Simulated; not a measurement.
# Sr2Mg: how the settings move a single-point run

Aim: see which settings change the result for Sr2Mg, by how much, and at what cost.

Computed with an electronic-structure code (reference: DFT, PBEsol, all-electron PAW with datasets made for the crystal, scalar-relativistic, unless a step's input says otherwise).

## (1) The system as given

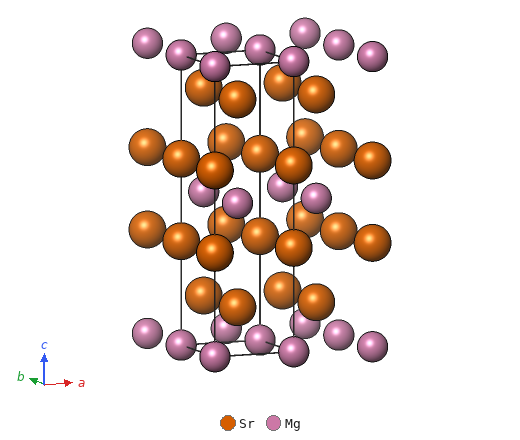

The starting structure, seen slightly off an axis (strontium orange, magnesium pink). 2×2×1 cells are drawn. Atoms on the faces are drawn again on the opposite ones. The cell drawn here is the conventional one.

Structure file:

```cif
data_structure
_symmetry_space_group_name_H-M 'I4/mmm'
_symmetry_Int_Tables_number 139
_cell_length_a 4.2364
_cell_length_b 4.2364
_cell_length_c 14.4950
_cell_angle_alpha 90.000
_cell_angle_beta 90.000
_cell_angle_gamma 90.000
_cell_volume 260.14
loop_
_atom_site_label
_atom_site_type_symbol
_atom_site_symmetry_multiplicity
_atom_site_Wyckoff_symbol
_atom_site_fract_x
_atom_site_fract_y
_atom_site_fract_z
_atom_site_occupancy
Sr1 Sr 4 e 0.00000 0.00000 0.35803 1
Mg1 Mg 2 a 0.00000 0.00000 0.00000 1
```

## (2) Reference

Input file input.yaml:

```yaml
crystal:
  lattice:
    - [-2.11820827, 2.11820827, 7.2474875]
    - [2.11820827, -2.11820827, 7.2474875]
    - [2.11820827, 2.11820827, -7.2474875]
  atoms:
    - { symbol: Sr, position: [0.35803386, 0.35803386, 0.0] }
    - { symbol: Sr, position: [0.64196614, 0.64196614, 0.0] }
    - { symbol: Mg, position: [0.0, 0.0, 0.0] }
kpoints:
  mp_grid: { grid: [12, 12, 12] }
scf:
  occupations: { method: fermi_dirac, width: 0.05 }
hamiltonian:
  xc: pbesol
  pseudopotentials: { kind: all_electron, datasets: crystal }
output:
  forces: true
  stress: true
  eigenvalues: true
  efg: { contact_densities: true }
```

Launch:

```sh
$ dft run input.yaml --threads 1 --pin off --max-ram 3072MiB --backend cpu --events-out ev --progress --plain --runs-dir out
```

The main lines of its log:

```text
[...]
Basis set: ecut = 200 eV, 813 PW (Γ), FFT grids on a1+a3, a2+a3, a3, exchange–correlation on 40×40×80 points (8 copies of the dense FFT grid, shifted against one another)
[...]
k-points: 163 of 1728
[...]
SCF iter   1: F=—  HF=-178374.009454 eV  |F-HF|=—  |Δ(HF+E_count)|=         —  Δρ=7.99e-3  dr2=2.17e-1  ethr=9.56e-4  ⟨swp⟩=5.0  Hψ=18600  notcnv=0
preconditioner: auto → Kerker (q_TF=auto, 2.029 Å⁻¹)  [metal: Δε(μ)=0.011 eV  Ē_g=3.213 eV  σ=0.050 eV  W_gap=0.06  n_scr=20 (ndim 8)  ℏωp=8.0 eV  f_vac=0.002  D(μ)=2.82/eV (n_scr^D=20)]
SCF iter   2: F=—  HF=-178373.989840 eV  |F-HF|=—  |Δ(HF+E_count)|=   1.96e-2  Δρ=5.39e-3  dr2=1.03e-1  ethr=9.56e-4  ⟨swp⟩=2.0  Hψ=5424  notcnv=0  defer=1
[...]
SCF iter   7: F=—  HF=-178373.977099 eV  |F-HF|=—  |Δ(HF+E_count)|=   1.07e-7  Δρ=6.65e-6  dr2=9.40e-8  ethr=3.36e-9  ⟨swp⟩=2.8  Hψ=4875  notcnv=0
SCF iter   8: F=-178373.977099 eV  HF=-178373.977099 eV  |F-HF|=2.59e-9  |Δ(HF+E_count)|=   1.53e-8  Δρ=2.18e-6  dr2=7.16e-9  ethr=4.27e-10  ⟨swp⟩=3.0  Hψ=5056  notcnv=0
[...]
SCF converged after 8 iterations
Free energy (F): -178373.977099 eV
[...]
E sigma→0 (E₀):  -178373.963760 eV
[...]
Fermi energy:    5.765244 eV
[...]
  P = ⅓ Tr σ = -0.9007 GPa (-9.007 kbar)
[...]
```

Run time: 33 s. Hardware: 1 thread of Arm Neoverse V1, shared host; peak memory 0.83 GiB.

## (3) Variant: lower_state_search standard

Changes to input.yaml since step 2:

```diff
@@ -13,2 +13,3 @@
   occupations: { method: fermi_dirac, width: 0.05 }
+  lower_state_search: standard
 hamiltonian:
```

Launch:

```sh
$ dft run input.yaml --threads 1 --pin off --max-ram 3072MiB --backend cpu --events-out ev --progress --plain --runs-dir out
```

Output:

```text
basis.fft_grid_basis auto: the FFT boxes are laid along the combinations [[1, 0, 1], [0, 1, 1], [0, 0, 1]] of the cell's own vectors, 4.236, 4.236 and 7.842 Å long. The dense box has 20×20×40 points. Along the cell's own vectors, as sized, it would have 40×40×40, 4.00 times as many. Of the 16 symmetry operations that the crystal satisfies within crystal.symmetry.tolerance (time reversal apart; of a slab, those that keep its plane) the dense box along the cell's own vectors carries 16, and the one as laid loses 12 of those. basis.fft_grid_basis: typed keeps the cell's own vectors: state it where this run's energies or levels are differenced outside the engine with another run's, or held beside a run that keeps those vectors.
hamiltonian.pseudopotentials.datasets: crystal makes datasets for this crystal and solves the spheres of its atoms anew in each pass: cutoff 200.0 eV, the density's 800.0 eV; for an error of 0.50 meV an atom under PBE, 1.5 meV for the cell; an energy difference from a run of another recipe may be off by several times the error for the cell, under r2SCAN by more, where some 0.1 meV an atom stays at smaller errors; Mg in spheres of 1.376 Å, 2 of its electrons in bands; Sr in spheres of 1.376 Å, 10 of its electrons in bands
band count auto-derived: 17 (N_el = 22.0; filled up to band 11; 15 by the electrons, moments and atoms)
Sr: output.efg is read without spin–orbit coupling, which moves field gradients at and beside such atoms by some per cent and up to a factor of two; PAW files take it under magnetization.noncollinear and magnetization.spin_orbit
Engine: dft
Pseudopotentials: kind: all_electron
Pseudopotential: Sr, paw, valence charge 10, recommended cutoff 200 eV (normal), Koelling and Harmon's equation, gaussian nucleus
Pseudopotential: Mg, paw, valence charge 2, recommended cutoff 200 eV (normal), Koelling and Harmon's equation, gaussian nucleus
Functional definition: PBEsol
  exchange = pbesol_x
  correlation = pbesol_c
Crystal: 3 atoms, lattice volume = 130.072 Å³
Basis set: ecut = 200 eV, 813 PW (Γ), FFT grids on a1+a3, a2+a3, a3, exchange–correlation on 40×40×80 points (8 copies of the dense FFT grid, shifted against one another)
Bands: 17, of which v1, the nominal top of the filled ones, is band 11 counted from 1 (10 counted from 0)
Symmetry: 16 space group operations
Space group: I4/mmm (ITA 139), of the structure as read, at distance tolerance 5.1e-5 Å
k-points: 163 of 1728
Non-local potential: Sr, projectors of the file, l = 0: 2, l = 1: 2, l = 2: 2
Non-local potential: Mg, projectors of the file, l = 0: 1, l = 1: 1
PAW form: soft (Blöchl's): semilocal exchange-correlation on the pseudo side does not see the compensation charge
PAW one-centre angular grid: Sr, 110 points (default); XC on its mesh's 1893 points in the sphere
PAW one-centre angular grid: Mg, 110 points (default); XC on its mesh's 2015 points in the sphere
Initial density: superposition of atomic densities (neutral atoms: chi_scale 0, normalization atom)
Initial wavefunctions: pseudopotential atomic-orbital guess
Functional: x = pbesol(κ = 0.804, μ = 0.12345679012345678), c = pbesol(β = 0.046)
iter 1 solved again at ethr=9.56e-4 eV; its pass at ethr=1.00e-1 eV (dr2=2.10e-1 eV) is discarded
SCF iter   1: F=—  HF=-178374.009454 eV  |F-HF|=—  |Δ(HF+E_count)|=         —  Δρ=7.99e-3  dr2=2.17e-1  ethr=9.56e-4  ⟨swp⟩=5.0  Hψ=18600  notcnv=0
preconditioner: auto → Kerker (q_TF=auto, 2.029 Å⁻¹)  [metal: Δε(μ)=0.011 eV  Ē_g=3.213 eV  σ=0.050 eV  W_gap=0.06  n_scr=20 (ndim 8)  ℏωp=8.0 eV  f_vac=0.002  D(μ)=2.82/eV (n_scr^D=20)]
SCF iter   2: F=—  HF=-178373.989840 eV  |F-HF|=—  |Δ(HF+E_count)|=   1.96e-2  Δρ=5.39e-3  dr2=1.03e-1  ethr=9.56e-4  ⟨swp⟩=2.0  Hψ=5424  notcnv=0  defer=1
iter 3 solved again at ethr=8.14e-6 eV; its pass at ethr=4.68e-4 eV (dr2=1.79e-3 eV) is discarded
SCF iter   3: F=—  HF=-178373.977800 eV  |F-HF|=—  |Δ(HF+E_count)|=   1.20e-2  Δρ=9.13e-4  dr2=1.80e-3  ethr=8.14e-6  ⟨swp⟩=3.2  Hψ=12716  notcnv=0  defer=3
SCF iter   4: F=—  HF=-178373.977272 eV  |F-HF|=—  |Δ(HF+E_count)|=   5.28e-4  Δρ=4.50e-4  dr2=4.85e-4  ethr=8.14e-6  ⟨swp⟩=2.0  Hψ=4698  notcnv=0
SCF iter   5: F=—  HF=-178373.977098 eV  |F-HF|=—  |Δ(HF+E_count)|=   1.75e-4  Δρ=6.30e-5  dr2=1.19e-5  ethr=2.20e-6  ⟨swp⟩=2.9  Hψ=4880  notcnv=0
SCF iter   6: F=—  HF=-178373.977099 eV  |F-HF|=—  |Δ(HF+E_count)|=   9.06e-7  Δρ=2.03e-5  dr2=7.39e-7  ethr=5.43e-8  ⟨swp⟩=3.3  Hψ=5289  notcnv=0
SCF iter   7: F=—  HF=-178373.977099 eV  |F-HF|=—  |Δ(HF+E_count)|=   1.07e-7  Δρ=6.65e-6  dr2=9.40e-8  ethr=3.36e-9  ⟨swp⟩=2.8  Hψ=4875  notcnv=0
SCF iter   8: F=-178373.977099 eV  HF=-178373.977099 eV  |F-HF|=2.59e-9  |Δ(HF+E_count)|=   1.53e-8  Δρ=2.18e-6  dr2=7.16e-9  ethr=4.27e-10  ⟨swp⟩=3.0  Hψ=5056  notcnv=0
SCF 1 converged in 8 iterations: F = -178373.977099 eV  dr2 = 7.16e-9
  Residual-converged pass: ⟨swp⟩=3.9  Hψ=5897  notcnv=0  max |occ|·‖R‖ = 6.4e-6 eV (tolerance 6.5e-6 eV)  dr2=7.54e-9  dr2_onsite=4.36e-9  max |Δocc| = 4.5e-9
SCF converged after 8 iterations
Free energy (F): -178373.977099 eV
Harris-Foulkes:  -178373.977099 eV  (|F-HF|=2.59e-9)
Internal energy: -178373.950421 eV  (E = F + TS)
E sigma→0 (E₀):  -178373.963760 eV
Entropy (-TS):   -0.026678 eV (-8.893 meV/atom)
Past the cutoff: the bands carry plane waves up to 1.75 times it, of which those up to 1.5 times it add -0.000230 eV an atom, each by itself; the spheres take 0.000194 eV an atom off the energy for waves past 1.75 times it
By the cutoff:   a pressure is off by up to 0.005 GPa (1.2 times the spheres' own share and the shells' term, over an atom's volume, and 0.004 GPa: a bound that held against runs at twice the plane waves)
Past the cutoffs: a stress includes 0.0017 GPa for waves and charges beyond them, in addition to the slope of what the spheres take
In the spheres:  the bands' charges fall short by 4.3e-6 e at most (sound up to 1e-3)
Fermi energy:    5.765244 eV
--- Per-component energies (eV) ---
  The terms above E_closure are by the made datasets' own strengths, without shells solved beside the bands.
--- Forces (eV/Å), atoms counted from 1 ---
  atom   1  Sr    -0.00000000    -0.00000000    -0.00413605
  atom   2  Sr     0.00000000    -0.00000000     0.00413605
  atom   3  Mg     0.00000000    -0.00000000     0.00000000
  max |Σ_I F_I| component: 5.20e-18 eV/Å
--- Stress (GPa, compression-positive) ---
       -0.940928       0.000000       0.000000
        0.000000      -0.940928      -0.000000
        0.000000      -0.000000      -0.820094
  P = ⅓ Tr σ = -0.9007 GPa (-9.007 kbar)
--- PAW observables at the nuclei: V_zz in 10²¹ V/m², potentials from the cell's mean, atoms counted from 1 ---
  atom   1  Sr V_zz =    -0.020809   η = 0.0000   by run symmetry: allowed
            electrostatic potential = -5501.919264 V   contact ρ = 400465.814783 e/Å³
  atom   2  Sr V_zz =    -0.020809   η = 0.0000   by run symmetry: allowed
            electrostatic potential = -5501.919264 V   contact ρ = 400465.814783 e/Å³
  atom   3  Mg V_zz =    +0.259888   η = 0.0000   by run symmetry: allowed
            electrostatic potential = -1097.728295 V   contact ρ = 7772.844772 e/Å³
--- Band table (eV; the first three rows and the last of 163) ---
  k-point 0: bands = ["-30.4222", "-30.4105", "-12.5257", "-12.3827", "-12.3827", "-12.3604", "-12.3604", "-12.3584", "1.3848", "4.3089", "4.8911", "6.8331", "7.0998", "7.8903", "8.2944"]
  k-point 1: bands = ["-30.4212", "-30.4100", "-12.5218", "-12.3924", "-12.3902", "-12.3702", "-12.3669", "-12.3549", "1.5214", "4.4572", "4.9261", "6.8422", "6.8760", "7.5706", "8.4758"]
  k-point 2: bands = ["-30.4185", "-30.4088", "-12.5112", "-12.4108", "-12.4105", "-12.3958", "-12.3846", "-12.3535", "1.9156", "4.8743", "5.0341", "6.4434", "6.8593", "7.1268", "8.2017"]
  k-point 162: bands = ["-30.4182", "-30.4144", "-12.4455", "-12.4408", "-12.3902", "-12.3902", "-12.3529", "-12.3529", "1.8328", "2.8863", "6.1902", "6.4509", "7.5886", "7.7398", "7.9888"]
```

Run time: 33 s. Hardware: 1 thread of Arm Neoverse V1, shared host; peak memory 0.82 GiB.

The changed input (search for lower states) leaves the energy the same to the digits printed.

## (4) Variant: occupations.method methfessel_paxton, occupations.width 0.001

Changes to input.yaml since step 2:

```diff
@@ -12,3 +12,3 @@
 scf:
-  occupations: { method: fermi_dirac, width: 0.05 }
+  occupations: { method: methfessel_paxton, width: 0.001 }
 hamiltonian:
```

Launch:

```sh
$ dft run input.yaml --threads 1 --pin off --max-ram 3072MiB --backend cpu --events-out ev --progress --plain --runs-dir out
```

Output:

```text
basis.fft_grid_basis auto: the FFT boxes are laid along the combinations [[1, 0, 1], [0, 1, 1], [0, 0, 1]] of the cell's own vectors, 4.236, 4.236 and 7.842 Å long. The dense box has 20×20×40 points. Along the cell's own vectors, as sized, it would have 40×40×40, 4.00 times as many. Of the 16 symmetry operations that the crystal satisfies within crystal.symmetry.tolerance (time reversal apart; of a slab, those that keep its plane) the dense box along the cell's own vectors carries 16, and the one as laid loses 12 of those. basis.fft_grid_basis: typed keeps the cell's own vectors: state it where this run's energies or levels are differenced outside the engine with another run's, or held beside a run that keeps those vectors.
hamiltonian.pseudopotentials.datasets: crystal makes datasets for this crystal and solves the spheres of its atoms anew in each pass: cutoff 200.0 eV, the density's 800.0 eV; for an error of 0.50 meV an atom under PBE, 1.5 meV for the cell; an energy difference from a run of another recipe may be off by several times the error for the cell, under r2SCAN by more, where some 0.1 meV an atom stays at smaller errors; Mg in spheres of 1.376 Å, 2 of its electrons in bands; Sr in spheres of 1.376 Å, 10 of its electrons in bands
band count auto-derived: 16 (N_el = 22.0; filled up to band 11; 15 by the electrons, moments and atoms)
Sr: output.efg is read without spin–orbit coupling, which moves field gradients at and beside such atoms by some per cent and up to a factor of two; PAW files take it under magnetization.noncollinear and magnetization.spin_orbit
Engine: dft
Pseudopotentials: kind: all_electron
Pseudopotential: Sr, paw, valence charge 10, recommended cutoff 200 eV (normal), Koelling and Harmon's equation, gaussian nucleus
Pseudopotential: Mg, paw, valence charge 2, recommended cutoff 200 eV (normal), Koelling and Harmon's equation, gaussian nucleus
Functional definition: PBEsol
  exchange = pbesol_x
  correlation = pbesol_c
Crystal: 3 atoms, lattice volume = 130.072 Å³
Basis set: ecut = 200 eV, 813 PW (Γ), FFT grids on a1+a3, a2+a3, a3, exchange–correlation on 40×40×80 points (8 copies of the dense FFT grid, shifted against one another)
Bands: 16, of which v1, the nominal top of the filled ones, is band 11 counted from 1 (10 counted from 0)
Symmetry: 16 space group operations
Space group: I4/mmm (ITA 139), of the structure as read, at distance tolerance 5.1e-5 Å
k-points: 163 of 1728
Non-local potential: Sr, projectors of the file, l = 0: 2, l = 1: 2, l = 2: 2
Non-local potential: Mg, projectors of the file, l = 0: 1, l = 1: 1
PAW form: soft (Blöchl's): semilocal exchange-correlation on the pseudo side does not see the compensation charge
PAW one-centre angular grid: Sr, 110 points (default); XC on its mesh's 1893 points in the sphere
PAW one-centre angular grid: Mg, 110 points (default); XC on its mesh's 2015 points in the sphere
Initial density: superposition of atomic densities (neutral atoms: chi_scale 0, normalization atom)
Initial wavefunctions: pseudopotential atomic-orbital guess
Functional: x = pbesol(κ = 0.804, μ = 0.12345679012345678), c = pbesol(β = 0.046)
iter 1 solved again at ethr=1.03e-3 eV; its pass at ethr=1.00e-1 eV (dr2=2.27e-1 eV) is discarded
SCF iter   1: F=—  HF=-178373.998603 eV  |F-HF|=—  |Δ(HF+E_count)|=         —  Δρ=8.08e-3  dr2=2.33e-1  ethr=1.03e-3  ⟨swp⟩=5.0  Hψ=17562  notcnv=0
preconditioner: auto → Resta (q_TF=auto, 2.029 Å⁻¹)  ε∞=8.1  [insulator: Δε(μ)=0.008 eV  Ē_g=2.986 eV  σ=0.001 eV  W_gap=0.84  n_scr=20 (ndim 8)  ℏωp=8.0 eV  f_vac=0.002  D(μ)=6.47/eV (n_scr^D=54)  ε∞_Penn≈8.1]
SCF iter   2: F=—  HF=-178373.971212 eV  |F-HF|=—  |Δ(HF+E_count)|=   2.74e-2  S|Δr|=    0.00e0  Δρ=5.05e-3  dr2=6.96e-2  ethr=1.03e-3  ⟨swp⟩=2.0  Hψ=5222  notcnv=0  defer=1
iter 3 solved again at ethr=1.33e-5 eV; its pass at ethr=3.16e-4 eV (dr2=2.94e-3 eV) is discarded
SCF iter   3: F=—  HF=-178373.964731 eV  |F-HF|=—  |Δ(HF+E_count)|=   6.48e-3  S|Δr|=    0.00e0  Δρ=1.14e-3  dr2=3.03e-3  ethr=1.33e-5  ⟨swp⟩=4.4  Hψ=13722  notcnv=0  defer=110
SCF iter   4: F=—  HF=-178373.964152 eV  |F-HF|=—  |Δ(HF+E_count)|=   5.79e-4  S|Δr|=    0.00e0  Δρ=5.13e-4  dr2=6.26e-4  ethr=1.33e-5  ⟨swp⟩=2.3  Hψ=5270  notcnv=0  defer=29
SCF iter   5: F=—  HF=-178373.963966 eV  |F-HF|=—  |Δ(HF+E_count)|=   1.86e-4  S|Δr|=    0.00e0  Δρ=5.92e-5  dr2=1.09e-5  ethr=2.85e-6  ⟨swp⟩=3.7  Hψ=6194  notcnv=0  defer=62
SCF iter   6: F=—  HF=-178373.963967 eV  |F-HF|=—  |Δ(HF+E_count)|=   4.46e-7  S|Δr|=    0.00e0  Δρ=1.93e-5  dr2=9.21e-7  ethr=4.95e-8  ⟨swp⟩=4.5  Hψ=6891  notcnv=0  defer=165
SCF iter   7: F=-178373.963967 eV  HF=-178373.963967 eV  |F-HF|=3.67e-8  |Δ(HF+E_count)|=   1.43e-7  S|Δr|=    0.00e0  Δρ=6.37e-6  dr2=6.81e-8  ethr=4.18e-9  ⟨swp⟩=3.1  Hψ=4869  notcnv=0  defer=73
SCF 1 converged in 7 iterations: F = -178373.963967 eV  dr2 = 6.81e-8
  Residual-converged pass: ⟨swp⟩=4.8  Hψ=6835  notcnv=0  max |occ|·‖R‖ = 6.4e-6 eV (tolerance 6.5e-6 eV)  dr2=6.45e-8  dr2_onsite=3.94e-8  max |Δocc| = 4.2e-11
SCF converged after 7 iterations
Stability not checked: this state was not tested for a lower state beside it, because cold or Methfessel-Paxton smearing, or corrected tetrahedra, fill the levels in a way that the test cannot read (fill_not_monotonic; see scf.lower_state_search)
Free energy (F): -178373.963967 eV
Harris-Foulkes:  -178373.963967 eV  (|F-HF|=3.67e-8)
Internal energy: -178373.963966 eV  (E = F + TS)
E sigma→0 (E₀):  -178373.963967 eV
Entropy (-TS):   -0.000000 eV (-0.000 meV/atom)
Past the cutoff: the bands carry plane waves up to 1.75 times it, of which those up to 1.5 times it add -0.000231 eV an atom, each by itself; the spheres take 0.000194 eV an atom off the energy for waves past 1.75 times it
By the cutoff:   a pressure is off by up to 0.005 GPa (1.2 times the spheres' own share and the shells' term, over an atom's volume, and 0.004 GPa: a bound that held against runs at twice the plane waves)
Past the cutoffs: a stress includes 0.0017 GPa for waves and charges beyond them, in addition to the slope of what the spheres take
In the spheres:  the bands' charges fall short by 4.3e-6 e at most (sound up to 1e-3)
Fermi energy:    5.775363 eV
--- Per-component energies (eV) ---
  The terms above E_closure are by the made datasets' own strengths, without shells solved beside the bands.
--- Forces (eV/Å), atoms counted from 1 ---
  atom   1  Sr    -0.00000000     0.00000000     0.00666059
  atom   2  Sr     0.00000000    -0.00000000    -0.00666059
  atom   3  Mg     0.00000000    -0.00000000     0.00000000
  max |Σ_I F_I| component: 5.20e-18 eV/Å
--- Stress (GPa, compression-positive) ---
       -0.978250       0.000000       0.000000
        0.000000      -0.978250      -0.000000
        0.000000      -0.000000      -0.898342
  P = ⅓ Tr σ = -0.9516 GPa (-9.516 kbar)
--- PAW observables at the nuclei: V_zz in 10²¹ V/m², potentials from the cell's mean, atoms counted from 1 ---
  atom   1  Sr V_zz =    +0.030598   η = 0.0000   by run symmetry: allowed
            electrostatic potential = -5501.918873 V   contact ρ = 400465.856912 e/Å³
  atom   2  Sr V_zz =    +0.030598   η = 0.0000   by run symmetry: allowed
            electrostatic potential = -5501.918873 V   contact ρ = 400465.856912 e/Å³
  atom   3  Mg V_zz =    +0.310802   η = 0.0000   by run symmetry: allowed
            electrostatic potential = -1097.736119 V   contact ρ = 7772.835856 e/Å³
--- Band table (eV; the first three rows and the last of 163) ---
  k-point 0: bands = ["-30.4209", "-30.4092", "-12.5245", "-12.3816", "-12.3816", "-12.3593", "-12.3593", "-12.3572", "1.3883", "4.3088", "4.8897", "6.8319", "7.1022", "7.8924"]
  k-point 1: bands = ["-30.4199", "-30.4087", "-12.5205", "-12.3913", "-12.3892", "-12.3690", "-12.3658", "-12.3537", "1.5250", "4.4571", "4.9245", "6.8407", "6.8797", "7.5751"]
  k-point 2: bands = ["-30.4172", "-30.4075", "-12.5100", "-12.4098", "-12.4094", "-12.3946", "-12.3835", "-12.3522", "1.9194", "4.8743", "5.0320", "6.4486", "6.8568", "7.1323"]
  k-point 162: bands = ["-30.4169", "-30.4132", "-12.4443", "-12.4395", "-12.3891", "-12.3891", "-12.3518", "-12.3518", "1.8387", "2.8829", "6.1909", "6.4512", "7.5872", "7.7404"]
```

Wall time 30 s (1 thread of Arm Neoverse V1, shared host); peak memory 0.81 GiB.

Changing the smearing hardly moves the energy: -0.1 meV/atom. Cost: 7 SCF cycles against 8.

## (5) Side by side

```tsv
run	ending	energy change	pressure (GPa)	gap (eV)	force (eV/Å)	cycles	time
reference	converged	0	-0.9	0.00	0.00	8	33 s
1: lower_state_search standard	converged	0.0 meV/atom	-0.9	0.00	0.00	8	33 s
2: occupations.method methfessel_paxton, occupations.width 0.001	converged	-0.1 meV/atom (σ→0)	-1.0	0.00	0.01	7	30 s
```

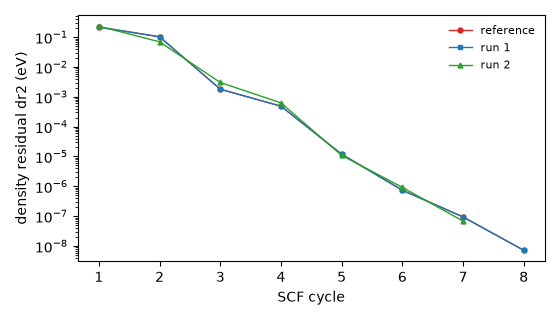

Residual by cycle in the longest SCF loop of each run; runs are numbered as in the table.

The pressure spans -1.0 to -0.9 GPa over the reference and the converged variants.
